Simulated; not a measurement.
Run report: Eu₅Ge₈Ir₄, single-point calculation (part 1 of 2)

Eu₅Ge₈Ir₄ (defect cell, 17 atoms in the cell), computed with DFT PBEsol, scalar-relativistic, plane waves, PAW, spin-polarised.

The structure derives from a Materials Project entry. It belongs to a series of runs on one base structure; here: search for the state of the open shells. Figures and captions count atoms from 1; the log counts them from 0 in places.

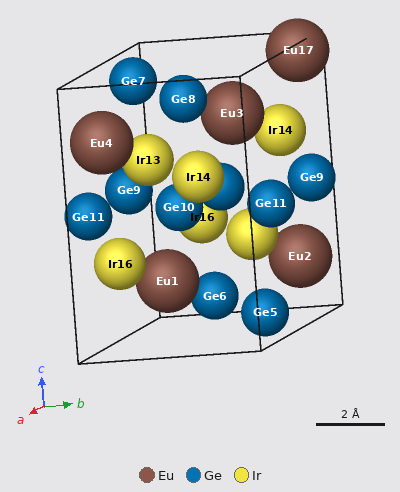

Figure 1. The structure as given in the input (spheres-only view of the cell of the calculation, seen slightly off an axis; atoms are numbered from 1 in the order of the input). An atom can appear more than once, as a periodic image.

### Results in brief

- outcome: converged
- electrons treated: 265
- free energy: −124548.9493 eV
- Fermi energy: 15.606 eV
- gap on the k-point mesh: 0.19 eV
- net moment of the cell: 34.99 μB
- integrated absolute moment: 35.27 μB
- largest force (length of the vector): 14.484 eV/Å
- hardware: 8 threads of Arm Neoverse V1, 24 GiB of memory available, shared host
- wall time: 5.9 s (CPU time 36 s)
- peak memory: 0.77 GiB

The k-point mesh is coarse (a preliminary or cheap run), so energies and forces are approximate. The electronic state found may not be the lowest one. Warnings of the run: another magnetic order may lie lower; the state was not tested for a lower one. So coarse a mesh can miss the band edges, so the true gap of this method can be much smaller, or zero. Spin–orbit coupling is left out, which matters for Ir.

### Input
```yaml
crystal:
  lattice:
    - [4.3659140163, 0.0, 4.2345033599]
    - [4.3659140163, 0.0, -4.2345033599]
    - [2.1829570082, 8.6379132124, 0.0]
  atoms:
    - { symbol: Eu, position: [0.571345935, 0.321345935, 0.21461626], spin: 7.32 }
    - { symbol: Eu, position: [0.0684096213, 0.8214756344, 0.1966610107], spin: 7.32 }
    - { symbol: Eu, position: [0.428654065, 0.678654065, 0.78538374], spin: 7.32 }
    - { symbol: Eu, position: [0.921639688, 0.1842024566, 0.7840582036], spin: 7.32 }
    - { symbol: Ge, position: [0.6048624899, 0.8548624899, 0.0805500403] }
    - { symbol: Ge, position: [0.1048624899, 0.3548624899, 0.0805500403] }
    - { symbol: Ge, position: [0.404572692, 0.1396604167, 0.9226636219] }
    - { symbol: Ge, position: [0.9073618477, 0.6392471904, 0.9200920852] }
    - { symbol: Ge, position: [0.2488056098, 0.9988056098, 0.5047775608] }
    - { symbol: Ge, position: [0.7488056098, 0.4988056098, 0.5047775608] }
    - { symbol: Ge, position: [0.7511943902, 0.0011943902, 0.4952224392] }
    - { symbol: Ge, position: [0.2511943902, 0.5011943902, 0.4952224392] }
    - { symbol: Ir, position: [0.4643935664, 0.2143935664, 0.6424257342] }
    - { symbol: Ir, position: [0.9643935664, 0.7143935664, 0.6424257342] }
    - { symbol: Ir, position: [0.5356064336, 0.7856064336, 0.3575742658] }
    - { symbol: Ir, position: [0.0356064336, 0.2856064336, 0.3575742658] }
    - { symbol: Eu, position: [0.1149454232, 0.9130357551, 0.9490681797], spin: 6.0 }
basis:
  ecutwfc: 420
  xc_grid: 2
kpoints:
  mp_grid: { grid: [1, 1, 1], shift: [0.0, 0.0, 0.0] }
hamiltonian:
  xc: pbesol
scf:
  occupations: { method: gaussian, width: 0.05 }
output:
  forces: true
  stress: false
  eigenvalues: true
  populations: true
magnetization:
  spin_polarized: true
```

Command:
```bash
dft run input.yaml --threads 8 --pin off --max-ram 14336MiB --backend cpu --events-out ev --progress --plain --runs-dir out
```

### Output
```
Warning: where an SCF of this run starts from atoms to list the orders of its open shells, Eu (sites 0, 1, 2, 3, from 0) starts with 6.32 μB on its 4f shell and 0.68 μB on its 5d shell, in the place of the 7.32 μB that the deck gives it: its open shells can hold no more by Hund's first rule. To start from spheres of the given moment, type scf.initial_density.shell_occupations: []
Warning: where an SCF of this run starts from atoms to list the orders of its open shells, Eu (site 16, from 0) starts with 6.32 μB on its 4f shell, in the place of the 6.00 μB that the deck gives it: an open f shell starts with all that it can hold by Hund's first rule. To start from spheres of the given moment, type scf.initial_density.shell_occupations: []
Eu: projections on atomic orbitals take those of the free atom [Kr 4d10] 4f7 5s2 5p6 5d0 6s2, of charge +0.00 (hamiltonian.pseudopotentials.projection_atoms); the dataset's partial waves leave at most 1.0e-3 of an orbital's norm unspanned inside its sphere
Engine: dft, aarch64-unknown-linux-gnu
Pseudopotentials: kind: paw
Pseudopotential: Eu, paw, valence charge 17, recommended cutoff 420 eV (normal), Eu.paw
Pseudopotential: Ge, paw, valence charge 14, recommended cutoff 420 eV (normal), Ge.paw
Pseudopotential: Ir, paw, valence charge 17, recommended cutoff 420 eV (normal), Ir.paw
Functional definition: PBEsol
  exchange = pbesol_x
  correlation = pbesol_c
Crystal: 17 atoms, lattice volume = 319.386 Å³
Basis set: ecut = 420 eV, 6249 PW (Γ), exchange–correlation on 90×90×120 points (8 copies of the dense FFT grid, shifted against one another)
Bands: 181, of which v1, the nominal top of the filled ones, is band 133 counted from 1 (132 counted from 0)
Symmetry: 1 space group operations
Space group: P1 (ITA 1), of the structure as read, at distance tolerance 6.8e-5 Å
Magnetic group: BNS 1.1 (UNI 1), of the structure as read, at distance tolerance 6.8e-5 Å
k-points: 1
Non-local potential: Eu, projectors of the file, l = 0: 3, l = 1: 2, l = 2: 2, l = 3: 3
Non-local potential: Ge, projectors of the file, l = 0: 2, l = 1: 2, l = 2: 3, l = 3: 1
Non-local potential: Ir, projectors of the file, l = 0: 3, l = 1: 2, l = 2: 2, l = 3: 1
PAW form: soft (Blöchl's): semilocal exchange-correlation on the pseudo side does not see the compensation charge
PAW frozen core: Eu, regenerated for the run's functional, and the local potential with it (the file was generated under x = pbe(κ = 0.804, μ = 0.2195149727645171), c = pbe(β = 0.06672455060314922))
PAW frozen core: Ge, regenerated for the run's functional, and the local potential with it (the file was generated under x = pbe(κ = 0.804, μ = 0.2195149727645171), c = pbe(β = 0.06672455060314922))
PAW frozen core: Ir, regenerated for the run's functional, and the local potential with it (the file was generated under x = pbe(κ = 0.804, μ = 0.2195149727645171), c = pbe(β = 0.06672455060314922))
PAW one-centre angular grid: Eu, 590 points (default); XC on 64 Gauss nodes
PAW one-centre angular grid: Ge, 590 points (default); XC on 64 Gauss nodes
PAW one-centre angular grid: Ir, 590 points (default); XC on 64 Gauss nodes
Initial density: superposition of atomic densities (chi_scale 0.1, normalization cell)
Starting moments: Σ|m| = 35.28 μB on 5 of 17 sites
Initial wavefunctions: pseudopotential atomic-orbital guess
Functional: x = pbesol(κ = 0.804, μ = 0.12345679012345678), c = pbesol(β = 0.046)
SCF iter   1: F=—  HF=-124551.145439 eV  |F-HF|=—  |Δ(HF+E_count)|=         —  Δρ=3.40e-2 (↑3.40e-2 ↓2.89e-2)  dr2=3.09e1  dr2_m=6.37e-1  M=33.006 μB ∫|m|=33.318 μB  β_m=0.30  ethr=3.10e-3  ⟨swp⟩=6.0  Hψ=1252  notcnv=0
Mixer restart at iter 1: flushing history
preconditioner: auto → Resta (q_TF=auto, 2.645 Å⁻¹)  ε∞=4.6  [insulator: Δε(μ)=0.228 eV  Ē_g=16.252 eV  σ=0.050 eV  W_gap=0.62  n_scr=104 (ndim 8)  ℏωp=31.0 eV  f_vac=0.000  D(μ)=36.01/eV (n_scr^D=504)  ε∞_Penn≈4.6]
spin=Collinear: Resta preconditioning applied to the charge; magnetization (m = ρ↑ − ρ↓) channel mixes plain (no charge-response kernel on spin).
SCF iter   2: F=—  HF=-124547.904797 eV  |F-HF|=—  |Δ(HF+E_count)|=    3.24e0  Δρ=2.22e-2 (↑2.22e-2 ↓1.80e-2)  dr2=5.54e0  dr2_m=4.14e-1  M=33.300 μB ∫|m|=33.680 μB  β_m=0.41  ethr=3.10e-3  ⟨swp⟩=3.0  Hψ=537  notcnv=0  defer=46
SCF iter   3: F=—  HF=-124547.553784 eV  |F-HF|=—  |Δ(HF+E_count)|=   3.51e-1  Δρ=1.32e-2 (↑1.32e-2 ↓8.88e-3)  dr2=1.01e0  dr2_m=1.90e-1  M=33.835 μB ∫|m|=34.172 μB  β_m=0.46  ethr=2.09e-3  ⟨swp⟩=3.0  Hψ=599  notcnv=0  defer=49
SCF iter   4: F=—  HF=-124548.073978 eV  |F-HF|=—  |Δ(HF+E_count)|=   5.20e-1  Δρ=8.37e-3 (↑8.37e-3 ↓4.22e-3)  dr2=1.92e-1  dr2_m=7.14e-2  M=34.199 μB ∫|m|=34.478 μB  β_m=0.66  ethr=3.83e-4  ⟨swp⟩=3.0  Hψ=570  notcnv=0  defer=49
SCF iter   5: F=—  HF=-124548.646251 eV  |F-HF|=—  |Δ(HF+E_count)|=   5.72e-1  Δρ=6.39e-3 (↑6.39e-3 ↓2.43e-3)  dr2=1.92e-1  dr2_m=3.00e-2  M=34.762 μB ∫|m|=34.985 μB  β_m=0.83  ethr=7.25e-5  ⟨swp⟩=4.5  Hψ=731  notcnv=0  defer=50
SCF iter   6: F=—  HF=-124548.934526 eV  |F-HF|=—  |Δ(HF+E_count)|=   2.88e-1  Δρ=3.64e-3 (↑3.64e-3 ↓2.28e-3)  dr2=2.13e-1  dr2_m=4.91e-3  M=34.954 μB ∫|m|=35.201 μB  β_m=0.74  ethr=7.25e-5  ⟨swp⟩=4.5  Hψ=720  notcnv=0  defer=51
SCF iter   7: F=—  HF=-124548.949432 eV  |F-HF|=—  |Δ(HF+E_count)|=   1.49e-2  Δρ=1.31e-3 (↑1.31e-3 ↓1.14e-3)  dr2=2.81e-2  dr2_m=1.44e-3  M=34.995 μB ∫|m|=35.266 μB  β_m=0.66  ethr=7.25e-5  ⟨swp⟩=4.0  Hψ=712  notcnv=0  defer=51
SCF iter   8: F=—  HF=-124548.943378 eV  |F-HF|=—  |Δ(HF+E_count)|=   6.05e-3  Δρ=7.75e-4 (↑7.75e-4 ↓3.93e-4)  dr2=5.68e-3  dr2_m=3.55e-4  M=34.991 μB ∫|m|=35.258 μB  β_m=0.65  ethr=1.06e-5  ⟨swp⟩=2.5  Hψ=663  notcnv=0  defer=51
SCF iter   9: F=—  HF=-124548.945769 eV  |F-HF|=—  |Δ(HF+E_count)|=   2.39e-3  Δρ=3.55e-4 (↑3.55e-4 ↓2.33e-4)  dr2=1.55e-3  dr2_m=6.91e-5  M=34.992 μB ∫|m|=35.261 μB  β_m=0.68  ethr=2.14e-6  ⟨swp⟩=2.0  Hψ=630  notcnv=0  defer=51
SCF iter  10: F=—  HF=-124548.946546 eV  |F-HF|=—  |Δ(HF+E_count)|=   7.77e-4  Δρ=2.06e-4 (↑2.06e-4 ↓1.22e-4)  dr2=4.20e-4  dr2_m=2.25e-5  M=34.993 μB ∫|m|=35.263 μB  β_m=0.63  ethr=5.86e-7  ⟨swp⟩=2.0  Hψ=631  notcnv=0  defer=51
SCF iter  11: F=—  HF=-124548.946518 eV  |F-HF|=—  |Δ(HF+E_count)|=   2.81e-5  Δρ=1.03e-4 (↑1.03e-4 ↓4.07e-5)  dr2=6.25e-5  dr2_m=7.75e-6  M=34.992 μB ∫|m|=35.262 μB  β_m=0.66  ethr=1.58e-7  ⟨swp⟩=2.0  Hψ=594  notcnv=0  defer=51
SCF iter  12: F=—  HF=-124548.949278 eV  |F-HF|=—  |Δ(HF+E_count)|=   2.76e-3  Δρ=3.61e-5 (↑3.61e-5 ↓2.20e-5)  dr2=1.13e-5  dr2_m=7.91e-7  M=34.992 μB ∫|m|=35.263 μB  β_m=0.69  ethr=2.36e-8  ⟨swp⟩=2.0  Hψ=650  notcnv=0  defer=51
SCF iter  13: F=—  HF=-124548.949286 eV  |F-HF|=—  |Δ(HF+E_count)|=   7.42e-6  Δρ=3.05e-5 (↑3.05e-5 ↓1.56e-5)  dr2=1.10e-5  dr2_m=4.52e-7  M=34.992 μB ∫|m|=35.263 μB  β_m=0.63  ethr=4.25e-9  ⟨swp⟩=2.0  Hψ=621  notcnv=0  defer=51
SCF iter  14: F=—  HF=-124548.949289 eV  |F-HF|=—  |Δ(HF+E_count)|=   2.88e-6  Δρ=1.04e-5 (↑1.04e-5 ↓6.83e-6)  dr2=1.29e-6  dr2_m=4.96e-8  M=34.992 μB ∫|m|=35.263 μB  β_m=0.67  ethr=4.15e-9  ⟨swp⟩=2.0  Hψ=549  notcnv=0  defer=51
SCF iter  15: F=—  HF=-124548.949289 eV  |F-HF|=—  |Δ(HF+E_count)|=   5.35e-7  Δρ=6.30e-6 (↑6.30e-6 ↓4.78e-6)  dr2=6.82e-7  dr2_m=2.32e-8  M=34.992 μB ∫|m|=35.263 μB  β_m=0.64  ethr=4.88e-10  ⟨swp⟩=2.0  Hψ=610  notcnv=0  defer=51
SCF iter  16: F=—  HF=-124548.949289 eV  |F-HF|=—  |Δ(HF+E_count)|=   5.98e-8  Δρ=3.33e-6 (↑3.33e-6 ↓1.81e-6)  dr2=8.62e-8  dr2_m=8.45e-9  M=34.992 μB ∫|m|=35.263 μB  β_m=0.71  ethr=2.57e-10  ⟨swp⟩=2.0  Hψ=443  notcnv=0  defer=51
SCF iter  17: F=—  HF=-124548.949289 eV  |F-HF|=—  |Δ(HF+E_count)|=   5.16e-8  Δρ=2.68e-6 (↑2.68e-6 ↓8.62e-7)  dr2=4.67e-8  dr2_m=4.97e-9  M=34.992 μB ∫|m|=35.263 μB  β_m=0.69  ethr=3.25e-11  ⟨swp⟩=2.0  Hψ=608  notcnv=0  defer=51
SCF iter  18: F=-124548.949289 eV  HF=-124548.949289 eV  |F-HF|=6.59e-8  |Δ(HF+E_count)|=   2.22e-8  Δρ=3.62e-6 (↑3.62e-6 ↓6.92e-7)  dr2=6.63e-8  dr2_m=9.18e-9  M=34.992 μB ∫|m|=35.263 μB  ethr=1.76e-11  ⟨swp⟩=12.0  Hψ=2284  notcnv=0
SCF 1 converged in 18 iterations: F = -124548.949289 eV  dr2 = 6.63e-8
  greatest PAW one-centre occupation: 1.000 electrons in one spin orbital (limit 2), on the Eu atom at site 16 (counted from 0), in its partial waves of l = 0
```

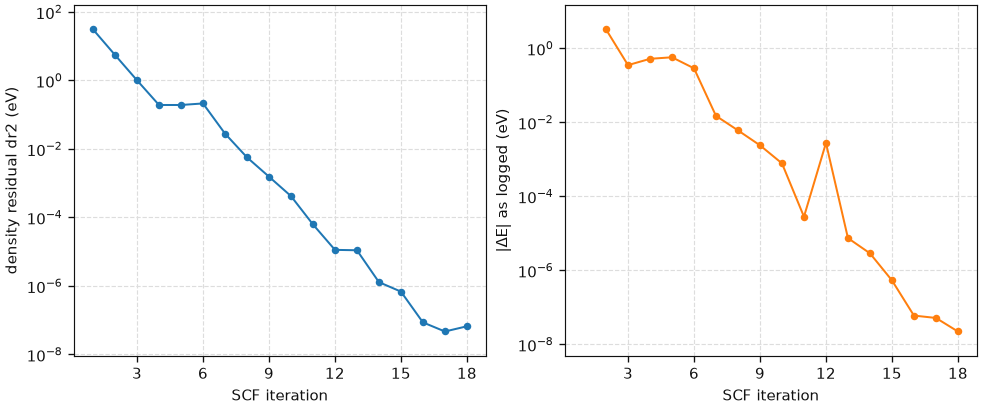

Figure 2. Convergence of the self-consistent field: density residual dr2 and size of the energy change against the SCF iteration. The residual falls almost steadily, with no more than small rises.

```
WARN: an SCF from ferrimagnetic starting moments (7.32, 7.32, -7.32, 7.32, 0.00, 0.00, 0.00, 0.00, 0.00, 0.00, 0.00, 0.00, 0.00, 0.00, 0.00, 0.00, -6.45 Bohr magnetons, atom by atom) was not made, by what the run has read of turns of its moments that order reads lower: the deck asks for what bars it, or types moments that do (magnetization.spin_polarized, in the input reference, names some of the keys), or the run goes by scf.lower_state_search: light, the default, which as a rule tries one only behind a close that has lost an order of both signs, or on which an open d or half-filled 4f shell of a PAW file has lost a moment that was set nearer to Hund's than to what is left; or, under a Hubbard U, one that names an f shell that the input leaves bare beside given moments, or a larger moment for a shell of low spin that is given one. standard, with a start from the atoms, tries one behind each close (in a relaxation, ahead of its steps or at their end). To set out from that order, type those moments (crystal.atoms[].spin; where shells were raised to Hund's moment, beside crystal.symmetry.detect: false) under scf.lower_state_search: light. The bands of the close that named these starting moments, or of the one ahead of a search that led to it (under cold or Methfessel-Paxton smearing those of the Gaussian ahead of it) read a cost of -993.49 meV for the turn to them, carried on from a small turn
SCF converged after 18 iterations
Magnetization: 34.9924 μB (149.9962 up, 115.0038 down)
Absolute magnetization: 35.2726 μB (∫|ρ↑−ρ↓|, with the PAW one-centre terms)
Spin contamination: 0.1894 ħ² per cell (⟨S²⟩ above its minimum at these occupations)
Per-site moments (μB) at R_I (Å): [(6.662226402827664, 1.327571657254527), (6.2904070831668495, 0.8860805631892196), (6.569816431885997, 1.1210398564716024), (6.471613501064542, 1.0019889439751433), (0.02743723506467057, 0.9870758772605475), (0.030670119355728095, 0.9870758772605475), (0.035147866637296375, 0.9174581753218477), (0.03348789830032399, 0.9063703776455799), (0.006607701505802486, 1.0187615481184351), (0.011894877318869122, 1.0187615481184351), (-0.004074969906065454, 1.0187615481184351), (-0.004435600859152997, 1.0187615481184351), (-0.009808236577723202, 0.9989165654859716), (-0.011616074803386675, 0.9899422604550506), (0.021915088850457554, 0.9870758772605475), (0.01651892117118294, 0.9870758772605475), (6.287441140449298, 0.8860805631892196)]
Free energy (F): -124548.949289 eV
Harris-Foulkes:  -124548.949289 eV  (|F-HF|=6.59e-8)
Internal energy: -124548.948416 eV  (E = F + TS)
E sigma→0 (E₀):  -124548.948853 eV
Entropy (-TS):   -0.000873 eV (-0.051 meV/atom)
Fermi energy:    15.605688 eV
```
